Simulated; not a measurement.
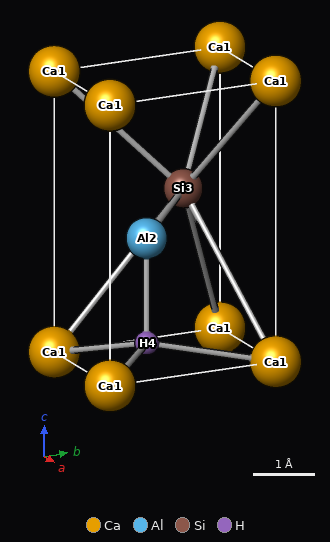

Fig. 1: The structure (ball-and-stick view of the cell of the calculation, seen slightly off an axis; atoms are numbered from 1 in the order of the input).

**CaAlSiH: one change and its effect**

System: CaAlSiH (P3m1, 4 atoms in the cell).
Method of the first run: DFT PBEsol, scalar-relativistic, plane waves, PAW, no spin polarisation.

The structure derives from a Materials Project entry. Text and figures count atoms from 1; the logs count them from 0 in places.

### The input, the first run
```yaml
crystal:
  lattice:
    - [3.8118178111, 0.0, 0.0]
    - [-1.9059089056, 3.301131059, 0.0]
    - [0.0, 0.0, 4.698226]
  atoms:
    - { symbol: Ca, position: [1.0, 0.0, 0.999921] }
    - { symbol: Al, position: [0.6666666667, 0.3333333333, 0.457112] }
    - { symbol: Si, position: [0.3333333333, 0.6666666667, 0.565892] }
    - { symbol: H, position: [0.6666666667, 0.3333333333, 0.083775] }
basis:
  ecutwfc: 420
kpoints:
  mp_grid: { grid: [9, 9, 8] }
hamiltonian:
  xc: pbesol
scf:
  occupations: { method: gaussian, width: 0.03 }
output:
  forces: true
  stress: true
  eigenvalues: true
```

Hardware: 1 thread of an Arm (aarch64) CPU, shared host.

### Output, shortened to warnings, some set-up lines, iterations and results (the first run)
```
Basis set: ecut = 420 eV, 1143 PW (Γ), exchange–correlation on 54×54×64 points (8 copies of the dense FFT grid, shifted against one another)
Symmetry: 6 space group operations
k-points: 81 of 648 (time reversal used)
Initial density: superposition of atomic densities (neutral atoms: chi_scale 0, normalization atom), corrected by the library's trained network
[...]
SCF iter   1: F=—  HF=-2956.510513 eV  |F-HF|=—  |Δ(HF+E_count)|=         —  Δρ=4.08e-3  dr2=1.06e-2  ethr=1.77e-3  ⟨swp⟩=7.2  Hψ=7769  notcnv=0
SCF iter   2: F=—  HF=-2956.507878 eV  |F-HF|=—  |Δ(HF+E_count)|=   2.63e-3  Δρ=1.60e-3  dr2=2.04e-3  ethr=5.88e-5  ⟨swp⟩=3.0  Hψ=2635  notcnv=0
SCF iter   3: F=—  HF=-2956.507460 eV  |F-HF|=—  |Δ(HF+E_count)|=   4.18e-4  Δρ=5.91e-4  dr2=2.64e-4  ethr=1.14e-5  ⟨swp⟩=2.0  Hψ=1740  notcnv=0
SCF iter   4: F=—  HF=-2956.507412 eV  |F-HF|=—  |Δ(HF+E_count)|=   4.85e-5  Δρ=1.75e-4  dr2=1.18e-5  ethr=1.47e-6  ⟨swp⟩=2.3  Hψ=1451  notcnv=0
SCF iter   5: F=—  HF=-2956.507436 eV  |F-HF|=—  |Δ(HF+E_count)|=   2.46e-5  Δρ=5.85e-5  dr2=6.12e-6  ethr=6.57e-8  ⟨swp⟩=2.1  Hψ=1643  notcnv=0
SCF iter   6: F=—  HF=-2956.507434 eV  |F-HF|=—  |Δ(HF+E_count)|=   1.72e-6  Δρ=1.53e-5  dr2=3.55e-7  ethr=3.40e-8  ⟨swp⟩=2.6  Hψ=1576  notcnv=0
SCF iter   7: F=-2956.507434 eV  HF=-2956.507434 eV  |F-HF|=2.38e-10  |Δ(HF+E_count)|=   1.03e-7  Δρ=2.73e-6  dr2=2.96e-9  ethr=5.56e-10  ⟨swp⟩=5.1  Hψ=5086  notcnv=0
SCF 1 converged in 7 iterations: F = -2956.507434 eV  dr2 = 2.96e-9
SCF converged after 7 iterations
Free energy (F): -2956.507434 eV
Harris-Foulkes:  -2956.507434 eV  (|F-HF|=2.38e-10)
Internal energy: -2956.507434 eV  (E = F + TS)
E sigma→0 (E₀):  -2956.507434 eV
Fermi energy:    8.506028 eV
--- Per-component energies (eV) ---
  E_band       = -105.297088
  E_kinetic    = 362.790615
  E_local      = -774.745747  (includes V_loc(G=0)·N_el)
  E_nonlocal   = 105.555912
  E_hartree    = 268.119919
  E_xc         = -242.455336
  E_vxc        = -262.596084  (∫ρ·V_xc dr)
  E_paw        = -1792.115440  (= ΣΔE_a)
  E_vpaw       = -72.540826  (= ΣTr[D̂ρ^β])
  E_aug_tail   = -0.001205  (compensation charges beyond the density's cutoff)
  E_ewald      = -883.825645
  E_core_change = 0.169494  (= ΣΔE_core)
  E_smearing   = -0.000000  (= −TS)
  E_closure    = 0.000000  (closes the sum)
  Σ components = -2956.507434   (vs F -2956.507434, Δ=0.00e0)
--- Forces (eV/Å), atoms counted from 1 ---
  atom   1  Ca     0.00000000     0.00000000     0.04706249
  atom   2  Al    -0.00000000     0.00000000    -0.55499119
  atom   3  Si     0.00000000    -0.00000000     0.56976281
  atom   4  H     -0.00000000    -0.00000000    -0.06184276
  max |Σ_I F_I| component: 8.66e-6 eV/Å
--- Stress (GPa, compression-positive) ---
       21.828763       0.000000       0.000000
        0.000000      21.828763       0.000000
        0.000000       0.000000       2.754094
  P = ⅓ Tr σ = 15.4705 GPa (154.705 kbar)
```

The second run used a changed input.

### The two runs side by side

```tsv
quantity	the first run	the second run
outcome	converged	converged
free energy per atom (eV)	−739.1269	−739.0642
gap on the mesh (eV)	0.41	0.18
pressure (GPa)	15.47	23.22
volume per atom (Å³)	14.78	13.60
largest force (eV/Å)	0.570	1.021
SCF iterations	7	7
irreducible k-points	81	81
plane waves at Γ	1143	1095
wall time (shared host)	7.3 s	6.6 s
```

Which change of the input explains these differences?

The change (lines with − go, lines with + come):
```diff
-    - [0.0, 0.0, 4.698226]
+    - [0.0, 0.0, 4.32236792]
```

With the same functional and potentials, the second run lies 62.6 meV per atom higher. The gap on the mesh goes from 0.41 to 0.18 eV. The pressure goes from 15.47 to 23.22 GPa. The largest force goes from 0.570 to 1.021 eV/Å. The volume per atom goes from 14.78 to 13.60 Å³. The number of SCF iterations is the same. The plane waves at Γ go from 1143 to 1095.

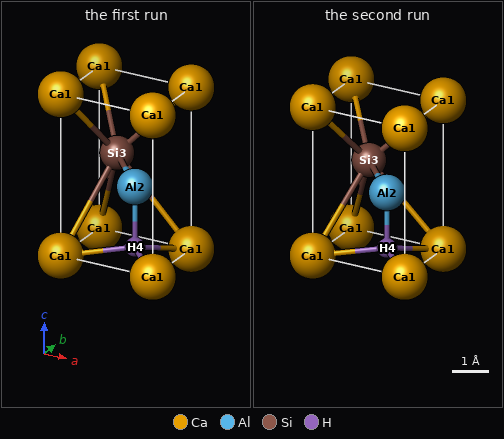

Fig. 2: The two input geometries at one scale (ball-and-stick view of the cell of the calculation, seen slightly off an axis). No atom moves by more than 0.005 Å relative to the cell. The volume changes by −8.0 %, with a = b stay at 3.812 Å, c 4.698 → 4.322 Å (−8.0 %). Among the contacts that change: Ca1–Si3 3.452 → 3.291 Å, Al2–H4 1.754 → 1.614 Å, Al2–Si3 2.259 → 2.250 Å, Ca1–H4 2.236 → 2.230 Å.

### Output, shortened to warnings, some set-up lines, iterations and results (the second run)
```
Basis set: ecut = 420 eV, 1095 PW (Γ), exchange–correlation on 54×54×60 points (8 copies of the dense FFT grid, shifted against one another)
Symmetry: 6 space group operations
k-points: 81 of 648 (time reversal used)
Initial density: superposition of atomic densities (neutral atoms: chi_scale 0, normalization atom), corrected by the library's trained network
[...]
SCF iter   1: F=—  HF=-2956.259616 eV  |F-HF|=—  |Δ(HF+E_count)|=         —  Δρ=4.25e-3  dr2=8.56e-3  ethr=1.77e-3  ⟨swp⟩=7.2  Hψ=7704  notcnv=0
SCF iter   2: F=—  HF=-2956.257151 eV  |F-HF|=—  |Δ(HF+E_count)|=   2.46e-3  Δρ=1.61e-3  dr2=1.33e-3  ethr=4.76e-5  ⟨swp⟩=2.9  Hψ=2648  notcnv=0
SCF iter   3: F=—  HF=-2956.256993 eV  |F-HF|=—  |Δ(HF+E_count)|=   1.58e-4  Δρ=5.58e-4  dr2=3.89e-4  ethr=7.39e-6  ⟨swp⟩=2.0  Hψ=1563  notcnv=0
SCF iter   4: F=—  HF=-2956.256865 eV  |F-HF|=—  |Δ(HF+E_count)|=   1.28e-4  Δρ=1.89e-4  dr2=1.12e-5  ethr=2.16e-6  ⟨swp⟩=2.3  Hψ=1453  notcnv=0
SCF iter   5: F=—  HF=-2956.256844 eV  |F-HF|=—  |Δ(HF+E_count)|=   2.12e-5  Δρ=5.76e-5  dr2=4.19e-6  ethr=6.25e-8  ⟨swp⟩=2.0  Hψ=1457  notcnv=0
SCF iter   6: F=—  HF=-2956.256843 eV  |F-HF|=—  |Δ(HF+E_count)|=   1.27e-6  Δρ=2.09e-5  dr2=5.72e-7  ethr=2.33e-8  ⟨swp⟩=2.2  Hψ=1317  notcnv=0
SCF iter   7: F=-2956.256843 eV  HF=-2956.256843 eV  |F-HF|=2.86e-8  |Δ(HF+E_count)|=   1.74e-7  Δρ=5.38e-6  dr2=3.62e-8  ethr=5.56e-10  ⟨swp⟩=5.1  Hψ=4846  notcnv=0
SCF 1 converged in 7 iterations: F = -2956.256843 eV  dr2 = 3.62e-8
SCF converged after 7 iterations
Free energy (F): -2956.256843 eV
Harris-Foulkes:  -2956.256843 eV  (|F-HF|=2.86e-8)
Internal energy: -2956.256843 eV  (E = F + TS)
E sigma→0 (E₀):  -2956.256843 eV
Entropy (-TS):   -0.000000 eV (-0.000 meV/atom)
Fermi energy:    9.541039 eV
--- Per-component energies (eV) ---
  E_band       = -88.344652
  E_kinetic    = 366.807809
  E_local      = -740.667083  (includes V_loc(G=0)·N_el)
  E_nonlocal   = 106.358754
  E_hartree    = 258.381644
  E_xc         = -244.078161
  E_vxc        = -264.719488  (∫ρ·V_xc dr)
  E_paw        = -1792.479835  (= ΣΔE_a)
  E_vpaw       = -72.883489  (= ΣTr[D̂ρ^β])
  E_aug_tail   = -0.001224  (compensation charges beyond the density's cutoff)
  E_ewald      = -910.748242
  E_core_change = 0.169494  (= ΣΔE_core)
  E_smearing   = -0.000000  (= −TS)
  E_closure    = 0.000000  (closes the sum)
  Σ components = -2956.256843   (vs F -2956.256843, Δ=0.00e0)
--- Forces (eV/Å), atoms counted from 1 ---
  atom   1  Ca     0.00000000     0.00000000     0.22808992
  atom   2  Al     0.00000000     0.00000000     0.40416192
  atom   3  Si     0.00000000    -0.00000000     0.38854808
  atom   4  H     -0.00000000    -0.00000000    -1.02076645
  max |Σ_I F_I| component: 3.35e-5 eV/Å
--- Stress (GPa, compression-positive) ---
       27.198462       0.000000       0.000000
        0.000000      27.198462       0.000000
        0.000000       0.000000      15.262102
  P = ⅓ Tr σ = 23.2197 GPa (232.197 kbar)
```

For the second run: The cell is under a pressure of 23 GPa at this level, so it is not at its equilibrium volume.
